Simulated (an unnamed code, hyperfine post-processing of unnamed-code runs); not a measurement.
# Hyperfine shifts in Na4CoO3 from spin-polarised DFT, part 2 of 2

Aim: the shifts that the unpaired electrons of Co give to the NMR lines of 23Na and 17O in Na4CoO3 at 330 K.

DFT, PBEsol+U, plane-wave PAW, default files, collinear spin, scalar-relativistic.

So far. Step 3 (One ion reversed at a time): In mean-field theory Θ = ΔE (S + 1) / (6 S k_B): Θ = -5 K. Couplings between an ion and its own images are missing, but in this cell they lie beyond the nearest magnetic neighbours. Θ = 0 is used for the shifts.

### 5. Scaling to the paramagnet

The shift is δ = B · g μB (S + 1) / (3 k_B (T − Θ)) with g = 2; at 330 K and Θ = 0 K one tesla gives 3392 ppm. The anisotropy is a sum over point dipoles on the Co ions, scaled alike; on atoms bound to Co, spin in their own p shell adds an anisotropy that this leaves out.

```tsv
site	nucleus	δ_iso (ppm)	reduced anisotropy (ppm)	asymmetry
Na(1)	23Na	-102	-561	0.68
Na(2)	23Na	-393	-517	0.85
Na(3)	23Na	2350	892	0.60
Na(4)	23Na	3560	400	0.26
O(1)	17O	5420	3060	0.05
O(2)	17O	7820	2910	0.04
O(3)	17O	9230	2580	0.04
```

The reduced anisotropy is δ_zz − δ_iso, with zz the principal value farthest from δ_iso. The Weiss constant adds its own doubt: exchange couplings from semilocal functionals with a U can miss even their sign, and a Θ lower by 100 K would lower every shift by 23 %.

23Na MAS at 11.7 T (131.8 MHz), 20 kHz, 330 K; contact and dipolar shift alone, no orbital or quadrupolar part; the isotropic lines and the strongest sidebands, 30 of 37 lines. Lines of the NMR spectrum (strongest = 100):

```tsv
position (ppm)	label	intensity
-848.2	Na(2) -3	15
-696.5	Na(2) -2	34
-557.3	Na(1) -3	18
-544.8	Na(2) -1	54
-405.6	Na(1) -2	36
-393.1	Na(2) centre	51
-253.9	Na(1) -1	42
-241.4	Na(2) +1	70
-102.2	Na(1) centre	47
-89.7	Na(2) +2	33
49.5	Na(1) +1	75
62.0	Na(2) +3	13
201.2	Na(1) +2	35
352.9	Na(1) +3	13
1740.8	Na(3) -4	16
1892.5	Na(3) -3	30
2044.2	Na(3) -2	45
2195.9	Na(3) -1	38
2347.6	Na(3) centre	37
2499.3	Na(3) +1	24
2650.9	Na(3) +2	16
2802.6	Na(3) +3	27
2954.3	Na(3) +4	20
3106.0	Na(3) +5	12
3258.9	Na(4) -2	13
3410.6	Na(4) -1	87
3562.3	Na(4) centre	100
3714.0	Na(4) +1	39
3865.7	Na(4) +2	29
4017.4	Na(4) +3	5.8
```

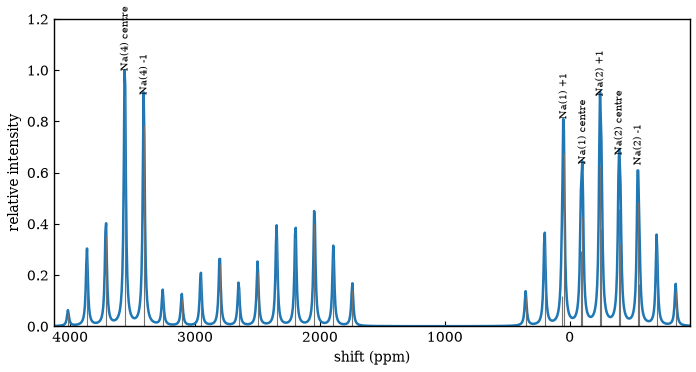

The NMR spectrum, broadened with Lorentzians of width 19 ppm; bars mark the lines.

### 6. A run that failed

One trial run was spoilt on purpose (spin-orbit coupling on scalar files).

Input file input.yaml:

```yaml
crystal:
  lattice:
    - [5.4965, -2.8745, 0.0]
    - [5.4965, 2.8745, 0.0]
    - [-3.3015829917, 0.0, 7.4294313207]
  atoms:
    - { symbol: Co, position: [0.6654998082, 0.3665290728, 0.7871397269], spin: 3.0 }
    - { symbol: Co, position: [0.3665290728, 0.6654998082, 0.2871397269], spin: 3.0 }
    - { symbol: Na, position: [0.1354388903, 0.5537805276, 0.887734137] }
    - { symbol: Na, position: [0.5537805276, 0.1354388903, 0.387734137] }
    - { symbol: Na, position: [0.7573127492, 0.0953936069, 0.0745420196] }
    - { symbol: Na, position: [0.0953936069, 0.7573127492, 0.5745420196] }
    - { symbol: Na, position: [0.9008148812, 0.5876591316, 0.1660273775] }
    - { symbol: Na, position: [0.5876591316, 0.9008148812, 0.6660273775] }
    - { symbol: Na, position: [0.3064255987, 0.9894367497, 0.9824576538] }
    - { symbol: Na, position: [0.9894367497, 0.3064255987, 0.4824576538] }
    - { symbol: O, position: [0.688265186, 0.6682305154, 0.8724233701] }
    - { symbol: O, position: [0.6682305154, 0.688265186, 0.3724233701] }
    - { symbol: O, position: [0.9164925268, 0.0191265521, 0.8303906981] }
    - { symbol: O, position: [0.0191265521, 0.9164925268, 0.3303906981] }
    - { symbol: O, position: [0.3543731397, 0.3446210639, 0.6460850169] }
    - { symbol: O, position: [0.3446210639, 0.3543731397, 0.1460850169] }
magnetization:
  spin_polarized: true
  spin_orbit: true
kpoints:
  mp_grid: { grid: [5, 5, 3] }
scf:
  lower_state_search: "off"
  occupations: { method: fermi_dirac, width: 0.02 }
  max_iter: 60
hamiltonian:
  xc: pbesol
  hubbard: [{ species: Co, l: d, u_eff: 3.3 }]
  pseudopotentials: { kind: nc }
output:
  efg:
    contact_densities: true
    quadrupole_moments_barn: { Co: 0.42, Na: 0.104, O: -0.02558 }
  forces: true
```

The run is started by

```sh
> dft run input.yaml --threads 4 --pin off --max-ram 8192MiB --backend cpu --events-out ev --progress --plain --runs-dir out
```

The program printed:

```text
Error: 3 input errors — fix all and re-run
  1. inconsistent input (magnetization.spin_orbit, magnetization.noncollinear): true requires noncollinear: true — spin–orbit coupling acts on 2-spinor wavefunctions; set both flags
  2. inconsistent input (magnetization.spin_orbit, hamiltonian.pseudopotentials.kind): true requires a fully-relativistic hamiltonian.pseudopotentials.kind (nc_fr or paw_fr), or kind: all_electron without datasets and paw, which then solves Dirac's equation on LAPW. paw_fr resolves this project's PAW files (source: dft) by j as it reads them
```

Elapsed: 0.03 s, on 4 threads of Arm Neoverse N1, shared host; peak memory 0.032 GiB.

The program refused it. It gives no fields.

### 7. Summary of results

```json
{"spin of Co": "1.50", "Weiss constant, mean field (rough, not used)": "-5 K", "23Na contact shift at 330 K, Θ = 0 K": "-102, -393, 2350, 3560 ppm", "17O contact shift at 330 K, Θ = 0 K": "5420, 7820, 9230 ppm"}
```

What this shows: At 330 K the Co moments shift 23Na on Na(1) by -102 ppm, 23Na on Na(2) by -393 ppm, 23Na on Na(3) by 2350 ppm, 23Na on Na(4) by 3560 ppm, 17O on O(1) by 5420 ppm and 17O on O(2) by 7820 ppm, scaled with a pure Curie law. No measured Weiss constant is at hand, and the one from single flips is too rough to scale with, so the shifts are given for a pure Curie law; each 30 K of Θ would move them by about 9 %. Over the levels shown that keep the moment, the field at Na(1) runs from -0.444 T (r2SCAN) to -0.0301 T (PBEsol +U Co 3.3 eV). 1 further run of this session (trial settings, or flips that did not finish) is not shown. The shift of Na(1) and Na(2) is negative: the spin density at the nucleus is opposite to the Co moments, the mark of spin polarisation outweighing delocalisation. All this holds only well above the ordering temperature and the strongest exchange, neither of which is computed. The orbital (chemical) shift and the pseudocontact shift from g anisotropy are not included. The moment is taken as spin only; Co in this state can carry an orbital part, which raises the real effective moment. For anions bound to the magnetic ion the point-dipole anisotropy lacks the spin in their own p orbitals, and their lines are broad and relax fast. On O(1), O(2) and O(3) total and valence fields differ by over a quarter of the total (by up to 1.5 times the total); that core part hangs on the functional and on the program's treatment of the cores, and where it exceeds the total neither size nor sign of the shift is settled. The dipole sum is for a spherical crystallite; bulk susceptibility, which broadens real lines, and quadrupolar couplings are left out.

[Logs are printed without paths, hosts, clocks, repeated set-up lines and the standing remarks that a program may print on its own settings, such as how far it seeks lower states.]

[Hosts, paths, dates, database ids (printed as entryN), source tags and the programs' standing remarks are cut or masked in the printed files.]
